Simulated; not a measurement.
# Lattice vibrations of Sc₃InB along high-symmetry lines

Sc₃InB (space group Pm3̄m, No. 221), with a = 4.636 Å. The plot shows phonons computed with PBEsol from force constants that density-functional perturbation theory gave on 4 × 4 × 4 wavevectors (a plane-wave cutoff of 420 eV and 8 × 8 × 8 k-points), at the computed lattice constants. The density of states beside it is slightly smoothed.

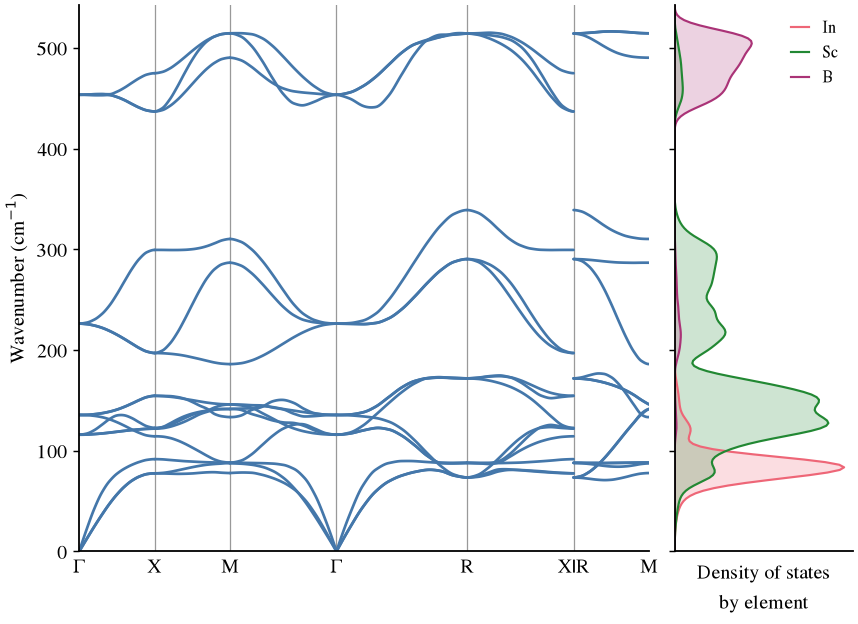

## Questions

1. How many atoms does the primitive cell hold, judging by the number of branches?
2. What is the highest frequency on the path, in cm⁻¹ and in THz?
3. What is the widest gap in the spectrum on these lines?
4. What do the slopes of the acoustic branches at Γ tell?

## Answers

1. Five: there are 15 branches, three for each atom.
2. 516 cm⁻¹, which is 15.48 THz.
3. It runs from 339 to 437 cm⁻¹, with 12 branches below it.
4. The slopes of the acoustic branches next to Γ give speeds of sound towards X of 3.5 km/s for the two transverse waves and 6.2 km/s for the longitudinal one.

Under the gap Sc carries about 75 % of the kinetic energy, over it B carries about 90 %.

Run time: 17 min on 4 threads of Arm Neoverse V2, shared host (DFPT phonons, PBEsol, Sc3InB, 5 atoms, k-mesh 8×8×8, cutoff 420 eV, q-mesh 4×4×4).
